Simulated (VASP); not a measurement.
# Pb₂Ir₂O₇: density of states

Pb₂Ir₂O₇, cubic, space group Fd3̄m (No. 227), with a = 10.300 Å. An r²SCAN calculation by VASP (6 × 6 × 6 k-points). The cell was relaxed with r²SCAN. Zero is the top of the valence band.

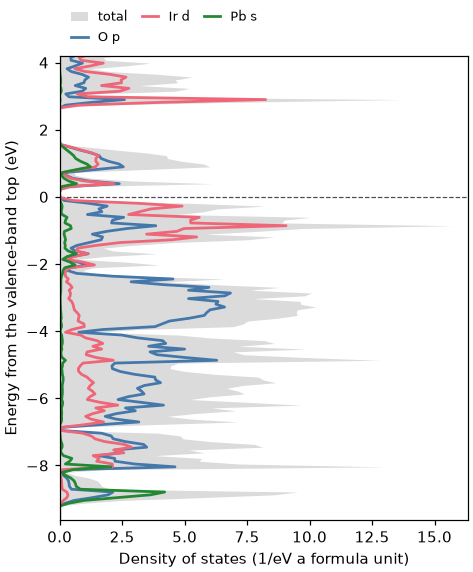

Between 0 and 0.21 eV the mesh has no states: that is the gap. The filled states reach without a break from zero down to about −6.8 eV and hold 44 electrons a formula unit; taken together they are a mix of O p (45 %) and Ir d (25 %). The uppermost eV alone is mostly Ir d (about 55 %), then O p (25 %). The next group, from −9.1 to −7.0 eV, holds 10 electrons: a mix of O p (35 %), Ir d (20 %) and Pb s (15 %). The run's other 34 electrons a formula unit lie deeper. In the first eV above the gap the states are a mix of O p (40 %), Ir d (30 %) and Pb s (15 %). Gaps from r²SCAN tend to be too small. The curves by orbital and the shares of the total count only what lies inside spheres round the atoms; the rest lies between them. The run leaves out spin–orbit coupling, which for Pb and Ir splits and shifts bands noticeably.

The run (VASP, SCF and DOS, r2SCAN, Ir2Pb2O7, 22 atoms, k-mesh 6×6×6, cutoff 520 eV) took 6.5 min on 8 MPI ranks of Intel Xeon Platinum 8488C (Sapphire Rapids), shared host.
